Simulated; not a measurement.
## YTl: single-point calculation

System: YTl (Pm-3m, 2 atoms in the cell).
Method: DFT, PBE, dispersion d4, plane waves, PAW, no spin polarisation.

The structure derives from an entry of the Crystallography Open Database. Figures and captions count atoms from 1; the log counts them from 0 in places.

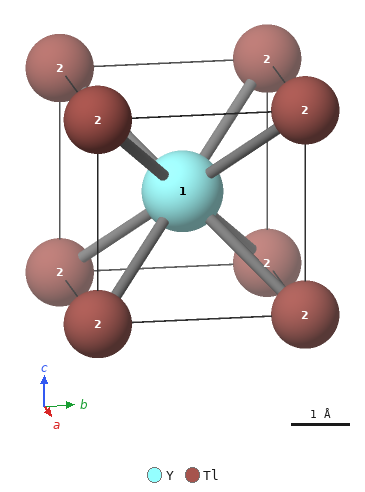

The structure (ball-and-stick view of the cell of the calculation, seen slightly off an axis; atoms are numbered from 1 in the order of the input).

### Input file
```yaml
crystal:
  lattice:
    - [3.6849076431, 0.0, 0.0]
    - [0.0, 3.6849076431, 0.0]
    - [0.0, 0.0, 3.6849076431]
  atoms:
    - { symbol: "Y", position: [0.5, 0.5, 0.5] }
    - { symbol: Tl, position: [0.0, 0.0, 0.0] }
basis:
  ecutwfc: 420
kpoints:
  mp_grid: { grid: [12, 12, 12] }
hamiltonian:
  xc: pbe
  pseudopotentials: { kind: paw, source: dft }
  dispersion: d4
scf:
  occupations: { method: gaussian, width: 0.1 }
output:
  forces: true
  eigenvalues: true
  stress: true
```

Machine: 1 thread of Arm Neoverse V1, 24 GiB of memory available, shared host.

Launch command:
```bash
dft run input.yaml --threads 1 --pin off --max-ram 2560MiB --backend cpu --events-out ev --progress --plain --runs-dir out
```

### The program's output
```
Warning: basis.ecutwfc = 420 eV is below the records' recommended 460 eV, and the density's cutoff is lower with it unless basis.ecutrho_ratio is high enough to keep the records' density cutoff: compare with a run at a higher cutoff
Engine: dft, aarch64-unknown-linux-gnu
Pseudopotentials: kind: paw
Pseudopotential: Y, paw, valence charge 11, recommended cutoff 420 eV (normal), Y.paw
Pseudopotential: Tl, paw, valence charge 21, recommended cutoff 460 eV (normal), Tl.paw
Functional definition: PBE
  parameter kappa = 0.804
  parameter beta = 0.06672455060314922
  exchange = pbe_x(kappa = kappa, mu = beta*pi^2/3)
  correlation = pbe_c(beta = beta)
Crystal: 2 atoms, lattice volume = 50.036 Å³
Basis set: ecut = 420 eV, 949 PW (Γ), exchange–correlation on 50×50×50 points (8 copies of the dense FFT grid, shifted against one another)
Bands: 20, of which v1, the nominal top of the filled ones, is band 16 counted from 1 (15 counted from 0)
Symmetry: 48 space group operations
Space group: Pm-3m (ITA 221), of the structure as read, at distance tolerance 3.7e-5 Å
k-points: 84 of 1728
Non-local potential: Y, projectors of the file, l = 0: 2, l = 1: 2, l = 2: 2, l = 3: 1
Non-local potential: Tl, projectors of the file, l = 0: 3, l = 1: 3, l = 2: 3, l = 3: 2
PAW form: soft (Blöchl's): semilocal exchange-correlation on the pseudo side does not see the compensation charge
PAW one-centre angular grid: Y, 590 points (default); XC on 64 Gauss nodes
PAW one-centre angular grid: Tl, 590 points (default); XC on 64 Gauss nodes
Initial density: superposition of atomic densities (chi_scale 0.1, normalization cell, long waves kept (reshape's long-wave potential 0.00 eV rms))
Initial wavefunctions: pseudopotential atomic-orbital guess
Functional: x = pbe(κ = 0.804, μ = 0.2195149727645171), c = pbe(β = 0.06672455060314922)
SCF iter   1: F=—  HF=-18402.510439 eV  |F-HF|=—  |Δ(HF+E_count)|=         —  Δρ=5.12e-2  dr2=1.92e0  ethr=3.10e-3  ⟨swp⟩=5.1  Hψ=6955  notcnv=0
preconditioner: auto → Kerker (q_TF=auto, 2.532 Å⁻¹)  [metal: Δε(μ)=0.028 eV  Ē_g=13.805 eV  σ=0.100 eV  W_gap=0.15  n_scr=18 (ndim 8)  ℏωp=24.6 eV  f_vac=0.000  D(μ)=1.08/eV (n_scr^D=6)]
SCF iter   2: F=—  HF=-18402.034504 eV  |F-HF|=—  |Δ(HF+E_count)|=   4.76e-1  Δρ=2.17e-2  dr2=4.15e-1  ethr=3.10e-3  ⟨swp⟩=2.0  Hψ=3151  notcnv=0
SCF iter   3: F=—  HF=-18401.910502 eV  |F-HF|=—  |Δ(HF+E_count)|=   1.24e-1  Δρ=1.03e-2  dr2=2.84e-2  ethr=1.30e-3  ⟨swp⟩=2.0  Hψ=2815  notcnv=0
SCF iter   4: F=—  HF=-18401.911707 eV  |F-HF|=—  |Δ(HF+E_count)|=   1.21e-3  Δρ=1.49e-3  dr2=8.72e-4  ethr=8.89e-5  ⟨swp⟩=2.0  Hψ=2863  notcnv=0
SCF iter   5: F=—  HF=-18401.911835 eV  |F-HF|=—  |Δ(HF+E_count)|=   1.28e-4  Δρ=3.58e-4  dr2=6.19e-5  ethr=2.72e-6  ⟨swp⟩=2.8  Hψ=2378  notcnv=0
SCF iter   6: F=—  HF=-18401.911863 eV  |F-HF|=—  |Δ(HF+E_count)|=   2.85e-5  Δρ=5.55e-5  dr2=1.46e-6  ethr=1.93e-7  ⟨swp⟩=2.0  Hψ=2329  notcnv=0
SCF iter   7: F=-18401.911863 eV  HF=-18401.911863 eV  |F-HF|=2.91e-10  |Δ(HF+E_count)|=   5.18e-8  Δρ=7.35e-6  dr2=2.52e-8  ethr=3.13e-10  ⟨swp⟩=6.0  Hψ=7302  notcnv=0
SCF 1 converged in 7 iterations: F = -18401.911863 eV  dr2 = 2.52e-8
  greatest PAW one-centre occupation: 1.000 electrons in one spin orbital (limit 2), on the Tl atom at site 1 (counted from 0), in its partial waves of l = 0
SCF converged after 7 iterations
Free energy (F): -18401.911863 eV
Harris-Foulkes:  -18401.911863 eV  (|F-HF|=2.91e-10)
Internal energy: -18401.904724 eV  (E = F + TS)
E sigma→0 (E₀):  -18401.908294 eV
Entropy (-TS):   -0.007139 eV (-3.570 meV/atom)
Fermi energy:    14.232781 eV
--- Per-component energies (eV) ---
  E_band       = -590.197403
  E_kinetic    = 938.325565
  E_local      = -5175.342244  (includes V_loc(G=0)·N_el)
  E_nonlocal   = 1547.181175
  E_hartree    = 1750.467740
  E_xc         = -925.775450
  E_vxc        = -521.481462  (∫ρ·V_xc dr)
  E_paw        = -12696.597752  (= ΣΔE_a, less E_core_relax)
  E_vpaw       = -879.812610  (= ΣTr[D̂ρ^β], less what the cores' own moments, if any, meet on the grid)
  E_core_relax = -0.000014  (the energy of the cores' relaxation)
  E_aug_tail   = -0.000166  (compensation charges beyond the density's cutoff)
  E_ewald      = -3839.459052
  E_disp       = -0.704527  (pairwise vdW)
  E_smearing   = -0.007139  (= −TS)
  E_closure    = -0.000000  (closes the sum)
  Σ components = -18401.911863   (vs F -18401.911863, Δ=0.00e0)
--- Forces (eV/Å), atoms counted from 1 ---
  atom   1  Y     -0.00000000     0.00000000    -0.00000000
  atom   2  Tl    -0.00000000     0.00000000     0.00000000
  max |Σ_I F_I| component: 1.87e-29 eV/Å
--- Stress (GPa, compression-positive) ---
        4.163801       0.000000      -0.000000
       -0.000000       4.163801       0.000000
        0.000000       0.000000       4.163801
  P = ⅓ Tr σ = 4.1638 GPa (41.638 kbar)
--- Band table (eV; the first three rows and the last of 84) ---
  k-point 0: bands = ["-112.6669", "-57.7810", "-57.7810", "-57.7810", "-28.6211", "-8.5516", "-8.5516", "-8.5516", "2.3709", "2.3709", "2.6632", "2.6632", "2.6632", "4.9587", "14.0902", "14.0902", "17.5198", "17.5198", "17.5198", "17.9867"]
  k-point 1: bands = ["-112.6669", "-57.7811", "-57.7810", "-57.7810", "-28.6200", "-8.5710", "-8.5505", "-8.5505", "2.3743", "2.3929", "2.6591", "2.6591", "2.6648", "5.0530", "13.9957", "14.0964", "16.9145", "16.9145", "17.0911", "17.9768"]
  k-point 2: bands = ["-112.6669", "-57.7814", "-57.7810", "-57.7810", "-28.6168", "-8.6234", "-8.5473", "-8.5473", "2.3839", "2.4529", "2.6483", "2.6483", "2.6694", "5.3313", "13.5145", "14.1136", "16.2235", "16.2235", "16.6823", "17.9499"]
  k-point 83: bands = ["-112.6668", "-57.7822", "-57.7822", "-57.7822", "-28.5722", "-8.7557", "-8.7557", "-8.7557", "2.5129", "2.5129", "2.5129", "2.9237", "2.9237", "10.0054", "11.5600", "11.5600", "11.5600", "18.8140", "18.8140", "18.8140"]
```

### Summary

- outcome: converged
- space group (tolerance 0.01 Å): Pm-3m (221)
- electrons treated: 32
- free energy: −18401.9119 eV
- Fermi energy: 14.233 eV
- gap on the k-point mesh: none (metallic)
- pressure: 4.16 GPa
- largest force (length of the vector): under 0.001 eV/Å
- wall time: 4.9 s
- peak memory: 0.34 GiB

### Notes

Settings chosen away from the usual ones: hamiltonian.pseudopotentials set to {"kind": "paw", "source": "dft"}; hamiltonian.dispersion set to d4. These settings are looser than, or depart from, a standard set-up, so the numbers are not reference values for this system. Warnings of the run: the cutoff is below the recommended one. Spin–orbit coupling is left out, which matters for Tl.
